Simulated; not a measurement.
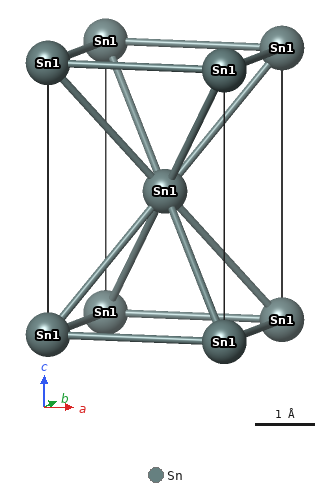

Fig. 1: The structure as given in the input (ball-and-stick view of the cell 2 times as large as that of the calculation, set on its symmetry axes, seen slightly off an axis; atoms are numbered from 1 in the order of the input). Near neighbours in the crystal (not all of them lie inside the picture): Sn has 12 Sn at 3.18 to 3.25 Å.

Geometry relaxation of Sn

System: Sn (I4/mmm, 1 atom in the cell).
Method: DFT PBEsol, scalar-relativistic, plane waves, PAW, no spin polarisation.

The structure derives from an entry of the Crystallography Open Database. It belongs to a series of runs on one base structure; here: relaxed at 25 GPa. Figures and captions count atoms from 1; the log counts them from 0 in places.

## The input
```yaml
crystal:
  lattice:
    - [-1.5892925291, 1.5892925291, 2.3470115698]
    - [1.5892925291, -1.5892925291, 2.3470115698]
    - [1.5892925291, 1.5892925291, -2.3470115698]
  atoms:
    - { symbol: Sn, position: [0.0, 0.0, 0.0] }
basis:
  ecutwfc: 420
kpoints:
  mp_grid: { grid: [20, 20, 20] }
hamiltonian:
  xc: pbesol
scf:
  occupations: { method: fermi_dirac, width: 0.15 }
output:
  forces: true
  stress: true
  eigenvalues: true
relax:
  adjacent_minimum: "off"
  f_tol: 0.001
  max_steps: 60
  cell: { stress_tol: 0.02, p_target: 25.0 }
```

Launch command:
```bash
dft run input.yaml --threads 1 --pin off --max-ram 3072MiB --backend cpu --events-out ev --progress --plain --runs-dir out
```

## The program's output
```
Engine: dft, x86_64-unknown-linux-gnu
Pseudopotentials: kind: paw
Pseudopotential: Sn, paw, valence charge 14, recommended cutoff 420 eV (normal), Sn.paw
Functional definition: PBEsol
  exchange = pbesol_x
  correlation = pbesol_c
Crystal: 1 atoms, lattice volume = 23.713 Å³
Basis set: ecut = 420 eV, 475 PW (Γ), exchange–correlation on 48×48×48 points (8 copies of the dense FFT grid, shifted against one another)
Bands: 11, of which v1, the nominal top of the filled ones, is band 7 counted from 1 (6 counted from 0)
Symmetry: 16 space group operations
Space group: I4/mmm (ITA 139), of the structure as read, at distance tolerance 2.9e-5 Å
k-points: 641 of 8000
Non-local potential: Sn, projectors of the file, l = 0: 2, l = 1: 2, l = 2: 2, l = 3: 2
PAW form: soft (Blöchl's): semilocal exchange-correlation on the pseudo side does not see the compensation charge
PAW frozen core: Sn, regenerated for the run's functional, and the local potential with it (the file was generated under x = pbe(κ = 0.804, μ = 0.2195149727645171), c = pbe(β = 0.06672455060314922))
PAW one-centre angular grid: Sn, 590 points (default); XC on 64 Gauss nodes
Initial density: superposition of atomic densities (neutral atoms: chi_scale 0, normalization atom), corrected by the library's trained network
Initial wavefunctions: pseudopotential atomic-orbital guess
Functional: x = pbesol(κ = 0.804, μ = 0.12345679012345678), c = pbesol(β = 0.046)
SCF iter   1: F=—  HF=-5949.713092 eV  |F-HF|=—  |Δ(HF+E_count)|=         —  Δρ=2.99e-3  dr2=1.03e-3  ethr=1.77e-3  ⟨swp⟩=4.9  Hψ=41673  notcnv=0
preconditioner: auto → none  [metal: Δε(μ)=0.003 eV  Ē_g=23.681 eV  σ=0.150 eV  W_gap=0.01  n_scr=8 (ndim 8)  ℏωp=28.5 eV  f_vac=0.000  D(μ)=0.50/eV (n_scr^D=0)  sad-step TF]
SCF iter   2: F=—  HF=-5949.712231 eV  |F-HF|=—  |Δ(HF+E_count)|=   8.60e-4  Δρ=1.60e-3  dr2=3.06e-4  ethr=7.37e-6  ⟨swp⟩=1.6  Hψ=12566  notcnv=0
SCF iter   3: F=—  HF=-5949.712119 eV  |F-HF|=—  |Δ(HF+E_count)|=   1.12e-4  Δρ=2.33e-4  dr2=9.67e-6  ethr=2.18e-6  ⟨swp⟩=2.0  Hψ=11342  notcnv=0
SCF iter   4: F=—  HF=-5949.712114 eV  |F-HF|=—  |Δ(HF+E_count)|=   5.71e-6  Δρ=2.13e-4  dr2=7.94e-6  ethr=6.91e-8  ⟨swp⟩=2.0  Hψ=11551  notcnv=0
SCF iter   5: F=—  HF=-5949.712110 eV  |F-HF|=—  |Δ(HF+E_count)|=   3.90e-6  Δρ=1.15e-4  dr2=2.29e-6  ethr=5.67e-8  ⟨swp⟩=2.0  Hψ=11330  notcnv=0
SCF iter   6: F=—  HF=-5949.712108 eV  |F-HF|=—  |Δ(HF+E_count)|=   1.50e-6  Δρ=3.38e-5  dr2=1.98e-7  ethr=1.64e-8  ⟨swp⟩=2.3  Hψ=11257  notcnv=0
SCF iter   7: F=-5949.712108 eV  HF=-5949.712108 eV  |F-HF|=4.41e-9  |Δ(HF+E_count)|=   1.42e-7  Δρ=4.43e-6  dr2=3.12e-9  ethr=7.14e-10  ⟨swp⟩=5.3  Hψ=32672  notcnv=0
SCF 1 converged in 7 iterations: F = -5949.712108 eV  dr2 = 3.12e-9
  greatest PAW one-centre occupation: 0.992 electrons in one spin orbital (limit 2), on the Sn atom at site 0 (counted from 0), in its partial waves of l = 2
relax step   1: F+E_penalty+E_count = -5949.71210808 eV  Δ(F+E_penalty+E_count) = +0.000e0 eV  max|allowed force component| = 0.000e0 eV/Å  Δτ_max = 0.0000 Å  P = +7.993 GPa  Ω = 23.713 Å³  (7 SCF iters, dr2 threshold 1.00e-7 eV, accepted)
Crystal: 1 atoms, lattice volume = 20.413 Å³
Basis set: ecut = 420 eV, 403 PW (Γ), exchange–correlation on 48×48×48 points (8 copies of the dense FFT grid, shifted against one another)
Initial density: handed on by an earlier stage of this run
Initial wavefunctions: those handed on with the density
iter 1 solved again at ethr=1.33e-5 eV; its pass at ethr=3.10e-3 eV (dr2=1.86e-3 eV) is discarded
SCF iter   1: F=—  HF=-5949.380833 eV  |F-HF|=—  |Δ(HF+E_count)|=         —  Δρ=3.13e-3  dr2=1.92e-3  ethr=1.33e-5  ⟨swp⟩=2.0  Hψ=61067  notcnv=0
preconditioner: auto → none  [metal: Δε(μ)=0.007 eV  Ē_g=24.529 eV  σ=0.150 eV  W_gap=0.01  n_scr=8 (ndim 8)  ℏωp=30.8 eV  f_vac=0.000  D(μ)=0.45/eV (n_scr^D=0)]
SCF iter   2: F=—  HF=-5949.380257 eV  |F-HF|=—  |Δ(HF+E_count)|=   5.75e-4  Δρ=1.43e-3  dr2=2.18e-4  ethr=1.33e-5  ⟨swp⟩=2.5  Hψ=11799  notcnv=0
SCF iter   3: F=—  HF=-5949.380256 eV  |F-HF|=—  |Δ(HF+E_count)|=   9.39e-7  Δρ=3.26e-4  dr2=1.24e-5  ethr=1.56e-6  ⟨swp⟩=1.7  Hψ=8191  notcnv=0
SCF iter   4: F=—  HF=-5949.380260 eV  |F-HF|=—  |Δ(HF+E_count)|=   3.63e-6  Δρ=1.81e-5  dr2=5.48e-8  ethr=7.14e-10  ⟨swp⟩=4.6  Hψ=40580  notcnv=0
SCF iter   5: F=-5949.380260 eV  HF=-5949.380260 eV  |F-HF|=1.69e-9  |Δ(HF+E_count)|=   8.42e-8  Δρ=2.60e-6  dr2=1.22e-9  ethr=3.91e-10  ⟨swp⟩=2.7  Hψ=26658  notcnv=0
SCF 2 converged in 5 iterations: F = -5949.380260 eV  dr2 = 1.22e-9
relax step   2: F+E_penalty+E_count = -5949.38026000 eV  Δ(F+E_penalty+E_count) = +3.318e-1 eV  max|allowed force component| = 0.000e0 eV/Å  Δτ_max = 0.0000 Å  P = +26.665 GPa  Ω = 20.413 Å³  energy of the carried Pulay correction = +1.030e-3 eV  (5 SCF iters, dr2 threshold 1.00e-7 eV, accepted)
Crystal: 1 atoms, lattice volume = 20.669 Å³
iter 1 solved again at ethr=1.40e-7 eV; its pass at ethr=3.10e-3 eV (dr2=1.96e-5 eV) is discarded
SCF iter   1: F=—  HF=-5949.421207 eV  |F-HF|=—  |Δ(HF+E_count)|=         —  Δρ=3.06e-4  dr2=1.88e-5  ethr=1.40e-7  ⟨swp⟩=3.0  Hψ=58795  notcnv=0
preconditioner: auto → none  [metal: Δε(μ)=0.005 eV  Ē_g=24.526 eV  σ=0.150 eV  W_gap=0.01  n_scr=8 (ndim 8)  ℏωp=30.6 eV  f_vac=0.000  D(μ)=0.46/eV (n_scr^D=0)]
SCF iter   2: F=—  HF=-5949.421201 eV  |F-HF|=—  |Δ(HF+E_count)|=   5.68e-6  Δρ=1.40e-4  dr2=2.26e-6  ethr=1.34e-7  ⟨swp⟩=2.1  Hψ=11436  notcnv=0
SCF iter   3: F=—  HF=-5949.421201 eV  |F-HF|=—  |Δ(HF+E_count)|=   2.07e-7  Δρ=2.85e-5  dr2=1.10e-7  ethr=1.61e-8  ⟨swp⟩=1.8  Hψ=8211  notcnv=0
SCF iter   4: F=-5949.421201 eV  HF=-5949.421201 eV  |F-HF|=9.37e-10  |Δ(HF+E_count)|=   2.59e-8  Δρ=2.01e-6  dr2=5.90e-10  ethr=7.14e-10  ⟨swp⟩=4.8  Hψ=29811  notcnv=0
SCF 3 converged in 4 iterations: F = -5949.421201 eV  dr2 = 5.90e-10
relax step   3: F+E_penalty+E_count = -5949.42120065 eV  Δ(F+E_penalty+E_count) = -4.094e-2 eV  max|allowed force component| = 0.000e0 eV/Å  Δτ_max = 0.0000 Å  P = +24.649 GPa  Ω = 20.669 Å³  energy of the carried Pulay correction = +9.450e-4 eV  (4 SCF iters, dr2 threshold 1.00e-7 eV, accepted)
Crystal: 1 atoms, lattice volume = 20.625 Å³
iter 1 solved again at ethr=4.32e-9 eV; its pass at ethr=3.10e-3 eV (dr2=6.05e-7 eV) is discarded
SCF iter   1: F=—  HF=-5949.414477 eV  |F-HF|=—  |Δ(HF+E_count)|=         —  Δρ=5.53e-5  dr2=6.43e-7  ethr=4.32e-9  ⟨swp⟩=3.1  Hψ=59200  notcnv=0
preconditioner: auto → none  [metal: Δε(μ)=0.018 eV  Ē_g=24.530 eV  σ=0.150 eV  W_gap=0.03  n_scr=8 (ndim 8)  ℏωp=30.6 eV  f_vac=0.000  D(μ)=0.46/eV (n_scr^D=0)]
SCF iter   2: F=-5949.414477 eV  HF=-5949.414477 eV  |F-HF|=2.18e-8  |Δ(HF+E_count)|=   2.44e-7  Δρ=2.46e-5  dr2=7.99e-8  ethr=7.14e-10  ⟨swp⟩=3.8  Hψ=34677  notcnv=0
SCF 4 converged in 2 iterations: F = -5949.414477 eV  dr2 = 7.99e-8
relax step   4: F+E_penalty+E_count = -5949.41447700 eV  Δ(F+E_penalty+E_count) = +6.724e-3 eV  max|allowed force component| = 0.000e0 eV/Å  Δτ_max = 0.0000 Å  P = +24.982 GPa  Ω = 20.625 Å³  energy of the carried Pulay correction = +9.596e-4 eV  (2 SCF iters, dr2 threshold 1.00e-7 eV, accepted)
Crystal: 1 atoms, lattice volume = 20.616 Å³
iter 1 solved again at ethr=3.85e-9 eV; its pass at ethr=3.10e-3 eV (dr2=5.39e-7 eV) is discarded
SCF iter   1: F=—  HF=-5949.413028 eV  |F-HF|=—  |Δ(HF+E_count)|=         —  Δρ=6.40e-5  dr2=7.36e-7  ethr=3.85e-9  ⟨swp⟩=3.5  Hψ=59074  notcnv=0
preconditioner: auto → none  [metal: Δε(μ)=0.020 eV  Ē_g=24.533 eV  σ=0.150 eV  W_gap=0.03  n_scr=8 (ndim 8)  ℏωp=30.6 eV  f_vac=0.000  D(μ)=0.46/eV (n_scr^D=0)]
SCF iter   2: F=—  HF=-5949.413028 eV  |F-HF|=—  |Δ(HF+E_count)|=   1.74e-7  Δρ=2.95e-5  dr2=1.37e-7  ethr=3.85e-9  ⟨swp⟩=1.0  Hψ=7054  notcnv=0
SCF iter   3: F=-5949.413028 eV  HF=-5949.413028 eV  |F-HF|=1.64e-10  |Δ(HF+E_count)|=   1.86e-8  Δρ=2.16e-6  dr2=6.05e-10  ethr=3.74e-10  ⟨swp⟩=4.3  Hψ=22488  notcnv=0
SCF 5 converged in 3 iterations: F = -5949.413028 eV  dr2 = 6.05e-10
relax step   5: F+E_penalty+E_count = -5949.41302812 eV  Δ(F+E_penalty+E_count) = +1.449e-3 eV  max|allowed force component| = 0.000e0 eV/Å  Δτ_max = 0.0000 Å  P = +25.054 GPa  Ω = 20.616 Å³  energy of the carried Pulay correction = +9.629e-4 eV  (3 SCF iters, dr2 threshold 5.24e-8 eV, accepted)
Crystal: 1 atoms, lattice volume = 20.622 Å³
iter 1 solved again at ethr=6.95e-8 eV; its pass at ethr=3.10e-3 eV (dr2=9.74e-6 eV) is discarded
SCF iter   1: F=—  HF=-5949.414028 eV  |F-HF|=—  |Δ(HF+E_count)|=         —  Δρ=2.73e-4  dr2=1.37e-5  ethr=6.95e-8  ⟨swp⟩=3.1  Hψ=60415  notcnv=0
preconditioner: auto → none  [metal: Δε(μ)=0.003 eV  Ē_g=24.530 eV  σ=0.150 eV  W_gap=0.01  n_scr=8 (ndim 8)  ℏωp=30.6 eV  f_vac=0.000  D(μ)=0.46/eV (n_scr^D=0)]
SCF iter   2: F=—  HF=-5949.414026 eV  |F-HF|=—  |Δ(HF+E_count)|=   2.32e-6  Δρ=1.24e-4  dr2=2.58e-6  ethr=6.95e-8  ⟨swp⟩=1.0  Hψ=7055  notcnv=0
SCF iter   3: F=-5949.414025 eV  HF=-5949.414025 eV  |F-HF|=8.80e-10  |Δ(HF+E_count)|=   3.20e-7  Δρ=8.74e-6  dr2=8.24e-9  ethr=2.25e-10  ⟨swp⟩=4.0  Hψ=28197  notcnv=0
SCF 6 converged in 3 iterations: F = -5949.414025 eV  dr2 = 8.24e-9
relax step   6: F+E_penalty+E_count = -5949.41402519 eV  Δ(F+E_penalty+E_count) = -9.971e-4 eV  max|allowed force component| = 0.000e0 eV/Å  Δτ_max = 0.0000 Å  P = +25.010 GPa  Ω = 20.622 Å³  energy of the carried Pulay correction = +9.619e-4 eV  (3 SCF iters, dr2 threshold 3.16e-8 eV, accepted)
Basis set: ecut = 420 eV, 411 PW (Γ), exchange–correlation on 48×48×48 points (8 copies of the dense FFT grid, shifted against one another)
iter 1 solved again at ethr=2.72e-8 eV; its pass at ethr=3.10e-3 eV (dr2=3.81e-6 eV) is discarded
SCF iter   1: F=—  HF=-5949.414184 eV  |F-HF|=—  |Δ(HF+E_count)|=         —  Δρ=1.72e-4  dr2=5.32e-6  ethr=2.72e-8  ⟨swp⟩=3.1  Hψ=59540  notcnv=0
preconditioner: auto → none  [metal: Δε(μ)=0.007 eV  Ē_g=24.528 eV  σ=0.150 eV  W_gap=0.01  n_scr=8 (ndim 8)  ℏωp=30.6 eV  f_vac=0.000  D(μ)=0.46/eV (n_scr^D=0)]
SCF iter   2: F=—  HF=-5949.414183 eV  |F-HF|=—  |Δ(HF+E_count)|=   9.17e-7  Δρ=7.92e-5  dr2=1.03e-6  ethr=2.72e-8  ⟨swp⟩=1.0  Hψ=7055  notcnv=0
SCF iter   3: F=—  HF=-5949.414183 eV  |F-HF|=—  |Δ(HF+E_count)|=   2.63e-9  Δρ=5.48e-6  dr2=3.26e-9  ethr=7.32e-9  ⟨swp⟩=1.1  Hψ=7148  notcnv=0
SCF iter   4: F=-5949.414183 eV  HF=-5949.414183 eV  |F-HF|=3.25e-10  |Δ(HF+E_count)|=   2.33e-9  Δρ=1.60e-6  dr2=3.59e-10  ethr=2.24e-11  ⟨swp⟩=4.4  Hψ=23546  notcnv=0
SCF 7 converged in 4 iterations: F = -5949.414183 eV  dr2 = 3.59e-10
relax step   7: F+E_penalty+E_count = -5949.41418304 eV  Δ(F+E_penalty+E_count) = -1.578e-4 eV  max|allowed force component| = 0.000e0 eV/Å  Δτ_max = 0.0000 Å  P = +25.007 GPa  Ω = 20.622 Å³  energy of the carried Pulay correction = +9.623e-4 eV  (4 SCF iters, dr2 threshold 3.14e-9 eV, accepted)
Initial wavefunctions: pseudopotential atomic-orbital guess (no wavefunctions were taken with the density)
iter 1 solved again at ethr=1.34e-7 eV; its pass at ethr=3.10e-3 eV (dr2=1.88e-5 eV) is discarded
SCF iter   1: F=—  HF=-5949.413357 eV  |F-HF|=—  |Δ(HF+E_count)|=         —  Δρ=1.44e-4  dr2=5.95e-7  ethr=1.34e-7  ⟨swp⟩=3.0  Hψ=57534  notcnv=0
preconditioner: auto → none  [metal: Δε(μ)=0.007 eV  Ē_g=24.529 eV  σ=0.150 eV  W_gap=0.01  n_scr=8 (ndim 8)  ℏωp=30.6 eV  f_vac=0.000  D(μ)=0.46/eV (n_scr^D=0)]
SCF iter   2: F=—  HF=-5949.413357 eV  |F-HF|=—  |Δ(HF+E_count)|=   8.95e-8  Δρ=6.80e-5  dr2=1.38e-7  ethr=4.25e-9  ⟨swp⟩=2.1  Hψ=10687  notcnv=0
SCF iter   3: F=—  HF=-5949.413357 eV  |F-HF|=—  |Δ(HF+E_count)|=   2.25e-7  Δρ=1.26e-5  dr2=4.40e-9  ethr=9.84e-10  ⟨swp⟩=2.0  Hψ=8391  notcnv=0
SCF iter   4: F=—  HF=-5949.413357 eV  |F-HF|=—  |Δ(HF+E_count)|=   1.05e-8  Δρ=1.60e-6  dr2=2.10e-10  ethr=3.14e-11  ⟨swp⟩=2.0  Hψ=11570  notcnv=0
SCF iter   5: F=-5949.413357 eV  HF=-5949.413357 eV  |F-HF|=0.00e0  |Δ(HF+E_count)|=  2.82e-11  Δρ=3.64e-8  dr2=2.42e-13  ethr=1.00e-12  ⟨swp⟩=3.8  Hψ=30593  notcnv=0
SCF 8 converged in 5 iterations: F = -5949.413357 eV  dr2 = 2.42e-13
relax step   8: F+E_penalty+E_count = -5949.41335688 eV  Δ(F+E_penalty+E_count) = +8.262e-4 eV  max|allowed force component| = 0.000e0 eV/Å  Δτ_max = 0.0000 Å  P = +24.993 GPa  Ω = 20.622 Å³  stress off target by 1.97e-2 GPa  SCF on the basis re-selected at this cell (its energy is not comparable with the rows above)  (5 SCF iters)
```

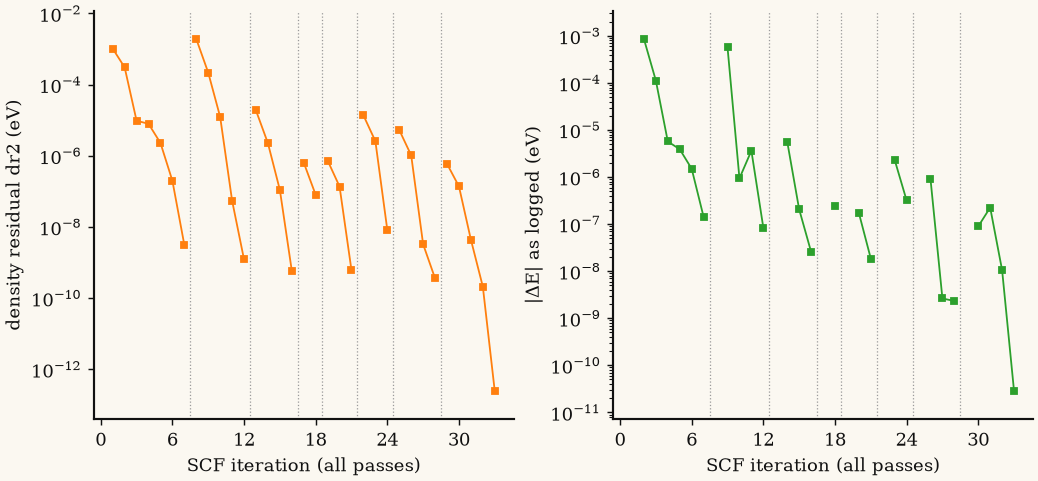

Fig. 2: Convergence of the self-consistent field: density residual dr2 and size of the energy change against the SCF iteration. The dotted lines part the SCF passes of the relaxation: geometry steps, rejected trials and re-solves on a re-selected basis. The 8 passes take 2 to 7 iterations each, 33 in all.

```
basis re-selected at this cell: Δ(F+E_penalty+E_count) = +8.262e-4 eV, ΔP = -0.014 GPa vs the last step (what re-selecting the basis moved, of the pressure what is left beyond the Pulay correction that the steps carried, after the strain that the cell walked since its last selection, with what the two solves' SCF thresholds leave and, on support functions, any second-order correction that the steps lacked; it is no measure of the basis error at this ecutwfc). This SCF's stress stands 1.97e-2 GPa from its target on what of the cell is left free (relax.cell.stress_tol is 2.00e-2 GPa) and its largest allowed force component is 0.00e0 eV/Å (relax.f_tol is 1.00e-3 eV/Å): within both
SCF converged after 5 iterations
Free energy (F): -5949.413357 eV
Harris-Foulkes:  -5949.413357 eV  (|F-HF|=0.00e0)
Internal energy: -5949.379303 eV  (E = F + TS)
E sigma→0 (E₀):  -5949.396330 eV
Entropy (-TS):   -0.034053 eV (-34.053 meV/atom)
Fermi energy:    15.498804 eV
--- Per-component energies (eV) ---
  E_band       = -21.545360
  E_kinetic    = 191.342169
  E_local      = -627.270251  (includes V_loc(G=0)·N_el)
  E_nonlocal   = -30.447414
  E_hartree    = 448.998413
  E_xc         = -382.043892
  E_vxc        = -100.447888  (∫ρ·V_xc dr)
  E_paw        = -4063.966819  (= ΣΔE_a)
  E_vpaw       = -352.718786  (= ΣTr[D̂ρ^β])
  E_aug_tail   = -0.000000  (compensation charges beyond the density's cutoff)
  E_ewald      = -1486.276348
  E_core_change = 0.284840  (= ΣΔE_core)
  E_smearing   = -0.034053  (= −TS)
  E_closure    = 0.000000  (closes the sum)
  Σ components = -5949.413357   (vs F -5949.413357, Δ=0.00e0)
--- Forces (eV/Å), atoms counted from 1 ---
  atom   1  Sn     0.00000000     0.00000000     0.00000000
  max |Σ_I F_I| component: 9.86e-32 eV/Å
--- Stress (GPa, compression-positive) ---
       24.998906      -0.000000       0.000000
       -0.000000      24.998906      -0.000000
       -0.000000      -0.000000      24.980286
  P = ⅓ Tr σ = 24.9927 GPa (249.927 kbar)
--- Band table (eV; the first three rows and the last of 641) ---
  k-point 0: bands = ["-6.3477", "-6.3079", "-6.3079", "-6.1523", "-6.1140", "1.9526", "25.5391", "25.5391", "25.6213", "26.2047", "29.1523"]
  k-point 1: bands = ["-6.3375", "-6.3137", "-6.2993", "-6.1506", "-6.1173", "2.0401", "24.9194", "25.0014", "25.2485", "25.8214", "29.7548"]
  k-point 2: bands = ["-6.3304", "-6.3077", "-6.2742", "-6.1541", "-6.1193", "2.3031", "23.7126", "23.7995", "24.5320", "25.0682", "29.6855"]
  k-point 640: bands = ["-6.5576", "-6.4280", "-5.9709", "-5.9218", "-5.9218", "10.2798", "10.4870", "18.0691", "18.0691", "22.0051", "22.2605"]
--- Relaxed structure (7 steps of the walk, 7 accepted, 1 SCFs on fresh bases) ---
  F+E_penalty+E_count = -5949.41335688 eV   max|allowed force component| = 0.000e0 eV/Å   (the final SCF, on the basis selected at the relaxed cell)
  cell:  # Å, volume = 20.6224 Å³
    - [-1.5262546913681894, 1.5262546913681894, 2.2132230299048348]
    - [1.5262546913681894, -1.5262546913681894, 2.2132230299048348]
    - [1.5262546913681894, 1.5262546913681894, -2.2132230299048348]
  atoms:
    - { symbol: Sn, position: [0.0, 0.0, 0.0] }
```

## Trajectory as extended XYZ (Å, eV, eV/Å), 8 frames, from step=1 to step=8
```
1
Lattice="-1.5893 1.5893 2.3470 1.5893 -1.5893 2.3470 1.5893 1.5893 -2.3470" Properties=species:S:1:pos:R:3:forces:R:3 step=1 energy=-5949.71211 pressure_GPa=7.99
Sn    0.0000    0.0000    0.0000    0.0000   0.0000   0.0000
1
Lattice="-1.5118 1.5118 2.2329 1.5118 -1.5118 2.2329 1.5118 1.5118 -2.2329" Properties=species:S:1:pos:R:3:forces:R:3 step=2 energy=-5949.38026 pressure_GPa=26.66
Sn    0.0000    0.0000    0.0000    0.0000   0.0000   0.0000
1
Lattice="-1.5187 1.5187 2.2403 1.5187 -1.5187 2.2403 1.5187 1.5187 -2.2403" Properties=species:S:1:pos:R:3:forces:R:3 step=3 energy=-5949.42120 pressure_GPa=24.65
Sn    0.0000    0.0000    0.0000    0.0000   0.0000   0.0000
1
Lattice="-1.5181 1.5181 2.2373 1.5181 -1.5181 2.2373 1.5181 1.5181 -2.2373" Properties=species:S:1:pos:R:3:forces:R:3 step=4 energy=-5949.41448 pressure_GPa=24.98
Sn    0.0000    0.0000    0.0000    0.0000   0.0000   0.0000
1
Lattice="-1.5187 1.5187 2.2347 1.5187 -1.5187 2.2347 1.5187 1.5187 -2.2347" Properties=species:S:1:pos:R:3:forces:R:3 step=5 energy=-5949.41303 pressure_GPa=25.05
Sn    0.0000    0.0000    0.0000    0.0000   0.0000   0.0000
1
Lattice="-1.5234 1.5234 2.2216 1.5234 -1.5234 2.2216 1.5234 1.5234 -2.2216" Properties=species:S:1:pos:R:3:forces:R:3 step=6 energy=-5949.41403 pressure_GPa=25.01
Sn    0.0000    0.0000    0.0000    0.0000   0.0000   0.0000
1
Lattice="-1.5263 1.5263 2.2132 1.5263 -1.5263 2.2132 1.5263 1.5263 -2.2132" Properties=species:S:1:pos:R:3:forces:R:3 step=7 energy=-5949.41418 pressure_GPa=25.01
Sn    0.0000    0.0000    0.0000    0.0000   0.0000   0.0000
1
Lattice="-1.5263 1.5263 2.2132 1.5263 -1.5263 2.2132 1.5263 1.5263 -2.2132" Properties=species:S:1:pos:R:3:forces:R:3 step=8 energy=-5949.41336 pressure_GPa=24.99
Sn    0.0000    0.0000    0.0000    0.0000   0.0000   0.0000
```

## Summary

- outcome: converged
- space group (tolerance 0.01 Å): I4/mmm (139)
- electrons treated: 14
- free energy: −5949.4134 eV
- Fermi energy: 15.499 eV
- gap on the k-point mesh: none (metallic)
- pressure: 24.99 GPa
- final volume: 20.62 Å³
- largest force (length of the vector) at the end: under 0.001 eV/Å
- final cell: a = 3.091 Å, b = 3.091 Å, c = 3.091 Å, α = 120.83°, β = 120.83°, γ = 88.56°
- hardware: 1 thread of Intel Xeon (Sapphire Rapids), 64 GiB of memory available, shared host
- wall time: 61 s
- peak memory: 0.54 GiB

## Remarks

Results for this metal are sensitive to the k-point mesh. The cell was relaxed to the target pressure of the input; what is minimised is then the enthalpy E + pV.
